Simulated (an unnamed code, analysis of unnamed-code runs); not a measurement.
# F centre in CaF2: optical absorption band against experiment, part 2 of 2

How near does this set-up come to the measured optical absorption band? Subject: F centre in CaF2. Set-up: HSE06 on PBE structures, 96-site cell, PBE lattice, 420 eV, k: the zone centre alone. The model is a cell of 96 host atoms with 1 F taken out. The excitation energy is a difference of total energies with one electron moved up within one spin channel. Exact exchange opens the gap, stiffens bonds and lessens the self-interaction error, at many times the cost.

unnamed code; HSE06 on PBE structures, 96-site cell, PBE lattice, 420 eV, k: the zone centre alone.

So far: Starting point; Relaxation, charge 0.

### Step 3. Ground state

Both spins' levels are needed to pick the two between which the electron moves, so the ground state is solved with empty bands.

This step: plane-wave PAW DFT, HSE06; single point of a defect supercell on the structure relaxed with PBE.

ground/input.yaml

```yaml
crystal:
  lattice:
    - [11.02087041, 0.0, 0.0]
    - [0.0, 11.02087041, 0.0]
    - [0.0, 0.0, 11.02087041]
  atoms:
    - { symbol: Ca, position: [4.337e-05, 4.337e-05, 4.337e-05] }
    - { symbol: Ca, position: [0.000441324, 0.25004043, 0.25004043] }
[... 3 atom lines left out ...]
    - { symbol: F, position: [0.127552254, 0.375, 0.375] }
    - { symbol: F, position: [0.375, 0.127552254, 0.375] }
    - { symbol: F, position: [0.375, 0.375, 0.127552254] }
[... 6 atom lines left out ...]
    - { symbol: Ca, position: [0.248080091, 0.248080091, 0.501919909] }
[... 3 atom lines left out ...]
    - { symbol: F, position: [0.375, 0.375, 0.622447746] }
[... 6 atom lines left out ...]
    - { symbol: Ca, position: [0.248080091, 0.501919909, 0.248080091] }
[... 3 atom lines left out ...]
    - { symbol: F, position: [0.375, 0.622447746, 0.375] }
[... 15 atom lines left out ...]
    - { symbol: F, position: [0.375532344, 0.625500271, 0.625500271] }
[... 2 atom lines left out ...]
    - { symbol: Ca, position: [0.501919909, 0.248080091, 0.248080091] }
[... 3 atom lines left out ...]
    - { symbol: F, position: [0.622447746, 0.375, 0.375] }
[... 15 atom lines left out ...]
    - { symbol: F, position: [0.625500271, 0.375532344, 0.625500271] }
[... 14 atom lines left out ...]
    - { symbol: Ca, position: [0.501919909, 0.501919909, 0.501919909] }
[... 10 atom lines left out ...]
    - { symbol: F, position: [0.875, 0.875, 0.875] }
basis:
  ecutwfc: 420
  xc_grid: 2
hamiltonian:
  xc: hse06
kpoints:
  mp_grid: { grid: [1, 1, 1] }
magnetization:
  spin_polarized: true
  initial_magnetization: 1
  spin_locking: { lock_magnetization: hard }
scf:
  occupations: { method: fermi_dirac, width: 0.01 }
  max_iter: 120
  n_extra_bands: 30
  lower_state_search: "off"
output:
  forces: true
  eigenvalues: true
checkpoint:
  read: "../relax.run"
  write: "../ground.run"
  compress: false
  write_wavefunctions: true
  write_every: 100000
```

Launch:

```sh
dft run input.yaml --threads 4 --pin off --max-ram 7536MiB --backend cpu --events-out ev --progress --plain --runs-dir out
```

Numbers of over 12 decimals in the logs are rounded to 6 here.

The log of the run:

```text
[...]
Warning: the band count 411 (scf.n_extra_bands) hosts the net moment |M| = 1.0000 μB (N_el = 761) but caps the reachable moment at 2·n_bands − N_el = 61.0000 μB, below the 476 bands that the automatic rule leaves for it — a moment growing past the seed, or [...]
Warning: checkpoint.read: hamiltonian.xc differs: saved pbe, current hse06; the SCF iterates under this deck's functional from the saved state
[...]
exact exchange: scf.exx.singularity resolves to wigner_seitz, which cuts the screened interaction at the faces of the exchange supercell's Wigner-Seitz cell, so that each pair interacts once, at the shortest of its separations (the periodic images that this [...]
[...]
Crystal: 95 atoms, lattice volume = 1338.590 Å³
Basis set: ecut = 420 eV, 26145 PW (Γ), exchange–correlation on 150×150×150 points (8 copies of the dense FFT grid, shifted against one another)
[...]
Fermi energy:    9.114713 (↑ 9.495612, ↓ 5.713597) eV
[...]
--- Forces (eV/Å), atoms counted from 1 ---
  atom   1  Ca     0.00181082     0.00181082     0.00181082
  atom   2  Ca     0.00169827     0.00078229     0.00078229
  [... 3 atoms left out ...]
  atom   6  F     -0.05835710     0.00000000    -0.00000000
  atom   7  F      0.00000000    -0.05835710     0.00000000
  atom   8  F      0.00000000    -0.00000000    -0.05835710
  [... 6 atoms left out ...]
  atom  15  Ca     0.00783467     0.00783467    -0.00783467
  [... 3 atoms left out ...]
  atom  19  F      0.00000000    -0.00000000     0.05835710
  [... 6 atoms left out ...]
  atom  26  Ca     0.00783467    -0.00783467     0.00783467
  [... 3 atoms left out ...]
  atom  30  F      0.00000000     0.05835710     0.00000000
  [... 18 atoms left out ...]
  atom  49  Ca    -0.00783467     0.00783467     0.00783467
  [... 3 atoms left out ...]
  atom  53  F      0.05835710     0.00000000    -0.00000000
  [... 30 atoms left out ...]
  atom  84  Ca    -0.00783467    -0.00783467    -0.00783467
  [... 11 atoms left out ...]
  max |Σ_I F_I| component: 1.82e-17 eV/Å
--- Band table (eV) ---
[...]
[key lines of the parts left out:]
Magnetization: 1.0000 μB (381.0000 up, 380.0000 down)
Free energy (F): -109279.531624 eV
```

Wall time 12 min (4 threads of Arm Neoverse V2, shared host); peak memory 5.2 GiB.

Read from the output:

* free energy: -109279.5316 eV
* total moment: 1 μB
* integral of the absolute spin density: 1.017 μB
* spin contamination: 3.06e-4

### Step 4. Ground state at the level of the structure

The ground state is solved at the level of the structure too, which shows how far its levels are spread.

This step: plane-wave PAW DFT, PBE; single point of a defect supercell.

ground_geo/input.yaml, as its differences from ground/input.yaml of step 3:

```diff
@@ -36,3 +36,3 @@
 hamiltonian:
-  xc: hse06
+  xc: pbe
 kpoints:
@@ -51,5 +51,6 @@
   eigenvalues: true
+  eigenstates: { localisation: true }
 checkpoint:
   read: "../relax.run"
-  write: "../ground.run"
+  write: "../ground_geo.run"
   compress: false
```

The log of the run:

```text
[...]
Crystal: 95 atoms, lattice volume = 1338.590 Å³
Basis set: ecut = 420 eV, 26145 PW (Γ), exchange–correlation on 150×150×150 points (8 copies of the dense FFT grid, shifted against one another)
Bands: 411, of which v1, the nominal top of the filled ones, is band 381 counted from 1 (380 counted from 0)
Symmetry: 24 space group operations
[...]
k-points: 1
[...]
SCF iter   1: F=—  HF=-109261.733422 eV  |F-HF|=—  |Δ(HF+E_count)|=         —  Δρ=5.31e-7 (↑5.31e-7 ↓5.06e-7)  dr2=2.22e-8  dr2_m=1.99e-10  M=1.000 μB ∫|m|=1.009 μB  β_m=0.30  ethr=9.32e-12  ⟨swp⟩=5.0  Hψ=2342  notcnv=0
[...]
SCF iter   2: F=-109261.733422 eV  HF=-109261.733422 eV  |F-HF|=1.91e-8  |Δ(HF+E_count)|=   9.46e-9  Δρ=4.09e-7 (↑4.09e-7 ↓3.68e-7)  dr2=1.46e-8  dr2_m=1.17e-10  M=1.000 μB ∫|m|=1.009 μB  ethr=2.91e-12  ⟨swp⟩=2.5  Hψ=1466  notcnv=0
[...]
--- Forces (eV/Å), atoms counted from 1 ---
  atom   1  Ca     0.00024075     0.00024075     0.00024075
  atom   2  Ca    -0.00567704    -0.00459662    -0.00459662
  [... 3 atoms left out ...]
  atom   6  F      0.00522980     0.00000000     0.00000000
  atom   7  F     -0.00000000     0.00522980    -0.00000000
  atom   8  F     -0.00000000     0.00000000     0.00522980
  [... 6 atoms left out ...]
  atom  15  Ca     0.01067378     0.01067378    -0.01067378
  [... 3 atoms left out ...]
  atom  19  F     -0.00000000     0.00000000    -0.00522980
  [... 6 atoms left out ...]
  atom  26  Ca     0.01067378    -0.01067378     0.01067378
  [... 3 atoms left out ...]
  atom  30  F     -0.00000000    -0.00522980    -0.00000000
  [... 18 atoms left out ...]
  atom  49  Ca    -0.01067378     0.01067378     0.01067378
  [... 3 atoms left out ...]
  atom  53  F     -0.00522980     0.00000000     0.00000000
  [... 30 atoms left out ...]
  atom  84  Ca    -0.01067378    -0.01067378    -0.01067378
  [... 11 atoms left out ...]
  max |Σ_I F_I| component: 6.94e-18 eV/Å
--- Band table (eV) ---
[...]
[key lines of the parts left out:]
SCF converged after 2 iterations
Magnetization: 1.0000 μB (381.0000 up, 380.0000 down)
Free energy (F): -109261.733422 eV
Fermi energy:    9.086890 (↑ 9.455807, ↓ 6.306584) eV
```

The job ended after 18 s (4 threads; peak memory 2.9 GiB).

Numbers from this step:

```yaml
free_energy: -109261.7334 eV
total_moment: 1 μB
integral_of_the_absolute_spin_density: 1.012 μB
spin_contamination: 4.60e-4
```

From eigenstates.tsv, first k-point; energies on the run's zero. The participation number counts the atoms that a state is spread over, of 95; bands count from 0.

```tsv
spin	band	energy (eV)	occupation	participation	largest share on	share
down	374	2.930	1.00	49.8	F23	0.03
down	375	2.930	1.00	50.6	F35	0.03
down	376	2.930	1.00	49.2	F23	0.03
down	377	3.005	1.00	60.1	F91	0.02
down	378	3.005	1.00	60.1	F79	0.02
down	379	3.005	1.00	60.0	F29	0.02
down	380	9.597	0.00	19.2	Ca15	0.09
down	381	10.513	0.00	56.3	Ca15	0.05
down	382	11.016	0.00	52.4	Ca49	0.06
down	383	11.016	0.00	53.0	Ca15	0.06
down	384	11.016	0.00	59.0	Ca15	0.05
up	375	2.929	1.00	49.4	F35	0.03
up	376	2.929	1.00	48.8	F33	0.02
up	377	3.004	1.00	59.6	F90	0.02
up	378	3.004	1.00	59.6	F66	0.02
up	379	3.004	1.00	59.5	F17	0.02
up	380	8.576	1.00	10.4	Ca15	0.14
up	381	10.335	0.00	89.4	Ca15	0.02
up	382	10.942	0.00	32.3	Ca84	0.09
up	383	10.942	0.00	32.0	Ca49	0.09
up	384	10.942	0.00	32.4	Ca15	0.09
up	385	11.213	0.00	52.3	Ca37	0.05
```

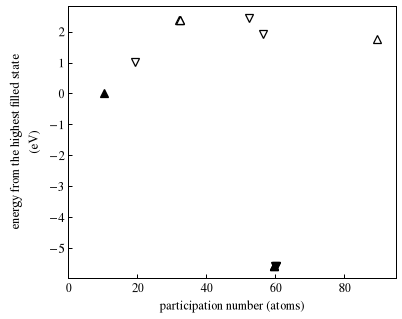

States next to the filling edge at the first k-point: energy against spread. Filled marks are occupied, open marks empty; triangles up and down are the spins.

Under PBE at the zone centre alone, the highest filled state is spin up, spread over 10 of 95 atoms, and the lowest empty one, 1.02 eV above it, is spin down, spread over 19 of 95 atoms.

The atoms' spheres hold 0.21 of the 1 μB, none over 0.03 μB.

### Step 5. Excited state at the ground state's structure

One electron is moved to the upper level and held there by its overlap; at the ground state's structure the energy difference is the vertical absorption.

This step: plane-wave PAW DFT, HSE06; single point of a defect supercell on the structure relaxed with PBE.

excited/input.yaml, as its differences from ground_geo/input.yaml of step 4:

```diff
@@ -36,3 +36,3 @@
 hamiltonian:
-  xc: pbe
+  xc: hse06
 kpoints:
@@ -44,4 +44,9 @@
 scf:
-  occupations: { method: fermi_dirac, width: 0.01 }
-  max_iter: 120
+  occupations:
+    method: fermi_dirac
+    width: 0.01
+    excite:
+      from: { channel: up, k: 0, band: v1, track: overlap }
+      to: { channel: up, k: 0, band: [c2, c4], track: overlap }
+  max_iter: 150
   n_extra_bands: 30
@@ -50,7 +55,5 @@
   forces: true
-  eigenvalues: true
-  eigenstates: { localisation: true }
 checkpoint:
-  read: "../relax.run"
-  write: "../ground_geo.run"
+  read: "../ground.run"
+  write: "../excited.run"
   compress: false
```

The log of the run:

```text
[...]
Warning: checkpoint.read: where the exact-exchange loop starts from the saved orbitals it accepts no state on its first cycle, because this run fills its levels by another recipe than the state's run did (scf.occupations, or the total moment that [...]
[...]
Crystal: 95 atoms, lattice volume = 1338.590 Å³
Basis set: ecut = 420 eV, 26145 PW (Γ), exchange–correlation on 150×150×150 points (8 copies of the dense FFT grid, shifted against one another)
Bands: 411, of which v1, the nominal top of the filled ones, is band 381 counted from 1 (380 counted from 0)
Symmetry: 24 space group operations
[...]
k-points: 1
Excitation: hole v1 ↑ at k 0, (0, 0, 0); particle c2 to c4 ↑ at k 0, (0, 0, 0); 1.000000e0 electrons a cell; the bands as a deck names them, k counted from 0 among the points solved; in brackets its point in fractional reciprocal coordinates
[...]
[... 3 atoms left out ...]
  atom   6  F      0.27714531    -0.00000000    -0.00000000
  atom   7  F      0.00000000     0.27714531     0.00000000
  atom   8  F      0.00000000    -0.00000000     0.27714531
  [... 6 atoms left out ...]
  atom  15  Ca    -0.39114260    -0.39114260     0.39114260
  [... 3 atoms left out ...]
  atom  19  F      0.00000000    -0.00000000    -0.27714531
  [... 6 atoms left out ...]
  atom  26  Ca    -0.39114260     0.39114260    -0.39114260
  [... 3 atoms left out ...]
  atom  30  F      0.00000000    -0.27714531     0.00000000
  [... 18 atoms left out ...]
  atom  49  Ca     0.39114260    -0.39114260    -0.39114260
  [... 3 atoms left out ...]
  atom  53  F     -0.27714531    -0.00000000    -0.00000000
  [... 30 atoms left out ...]
  atom  84  Ca     0.39114260     0.39114260     0.39114260
  [... 11 atoms left out ...]
  max |Σ_I F_I| component: 1.89e-16 eV/Å
--- Band table (eV) ---
[...]
guard bands above this table: 25 of the run's 411 bands, where the rule asks 38: the bands that hold charge and the lowest empty level above them stay in the table. [...]
[key lines of the parts left out:]
Converged-ψ floor refinement (derivative, response, wavefunction or occupation consumer): ⟨swp⟩=4.5  Hψ=2509  notcnv=0
Magnetization: 1.0000 μB (381.0000 up, 380.0000 down)
Free energy (F): -109276.520381 eV
Fermi energy:    5.264101 (↑ 6.143964, ↓ 5.261374) eV  (of the remaining states, beside the excitation)
```

The job ended after 12 min (4 threads; peak memory 5.3 GiB).

Numbers from this step:

* free energy: -109276.5204 eV
* total moment: 1 μB
* integral of the absolute spin density: 1.006 μB
* spin contamination: 3.71e-4

### Step 6. Outcome

| Item | Value |
| --- | --- |
| difference of the two Kohn-Sham levels | 3.39 eV |
| vertical absorption energy | 3.01 eV |
| time of the whole chain | 27 min on 4 threads |

Vertical absorption energy: computed 3.01 eV, measured 3.3 eV; 0.29 eV below the measurement. The measured peak is a vertical transition broadened by phonons. Limits: the structure comes from another functional than the final numbers.

[Logs are printed without paths, hosts, clocks, repeated set-up lines and the standing remarks that a program may print on its own settings, such as how far it seeks lower states.]

[Hosts, paths, dates, database ids (printed as entryN), source tags and the programs' standing remarks are cut or masked in the printed files.]

[For some hosts the program warned that the k-mesh of the response run may be too coarse for force constants and the static dielectric constant; such warnings are not shown here.]
